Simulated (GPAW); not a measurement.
Two runs on KBr (Fm-3m).

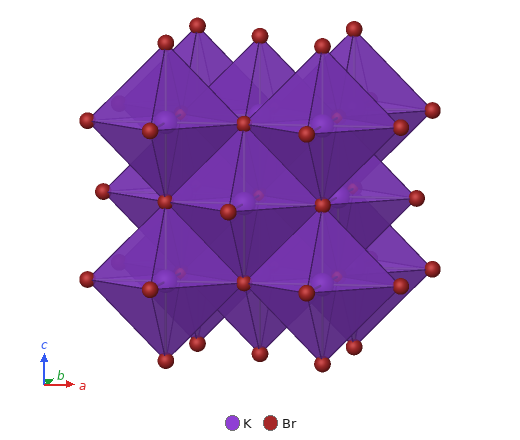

The structure (potassium purple, bromine red). Some periodic images of atoms are drawn too.

The structure is cubic, space group Fm-3m (No. 225). Conventional cell: a = 6.600 Å, b = 6.600 Å, c = 6.600 Å, α = 90.00°, β = 90.00°, γ = 90.00°. Nearest to K lie 6 Br at 3.30 Å. Br has 6 K at 3.30 Å nearest. Farther neighbours and most contacts between anions are not listed.

```
K Br
1.0
     0.00000    3.30000    3.30000
     3.30000    0.00000    3.30000
     3.30000    3.30000    0.00000
K Br
1 1
Direct
  0.00000 0.00000 0.00000
  0.50000 0.50000 0.50000
```

The cell and positions come from the Crystallography Open Database and are kept as given unless a step says otherwise.

The first (GPAW, G0W0 on PBE, PAW, 4×4×4 mesh, 496 bands, screening to 210 eV, Godby-Needs plasmon pole) moved the gap on the mesh from 4.44 eV to 7.04 eV.

**Question.** What gap does the second give (GPAW, one-shot PBE0 on PBE, PAW, 4×4×4 mesh, static)?

6.33 eV, that is −0.72 eV from the first. A hybrid holds a fixed share of exchange, and no screening is computed.

Wall times in the study that this comes from, which may hold more runs than are used here (GPAW, KBr, 2 atoms, cutoff 450 eV), all on 8 MPI ranks of Arm Neoverse V1, shared host:

| run | level | k-mesh | bands | screening cutoff | frequencies | wall time |
| --- | --- | --- | --- | --- | --- | --- |
| SCF | PBE | 6×6×6 | – | – | – | 8.8 s |
| states at fixed density | PBE | 4×4×4 | 1078 | – | – | 18 s |
| G0W0 | PBE | 4×4×4 | 496 | 210 eV | plasmon pole | 8.6 min |
| hybrid levels | PBE0 on PBE | 4×4×4 | – | – | – | 5.3 s |

Each time is that of one step. Some steps read the files of earlier runs, which need not all be listed here.

[Paths, hosts, dates, memory and timing lines, banners, echoed tables and standing remarks are left out of the program output.]

[Logs are printed without paths, hosts, clocks, repeated set-up lines and the standing remarks that a program may print on its own settings, such as how far it seeks lower states.]

[Runs of the session that timed out or met a known fault of the program may be left out.]

[Hosts, paths, dates, database ids (printed as entryN), source tags and the programs' standing remarks are cut or masked in the printed files.]
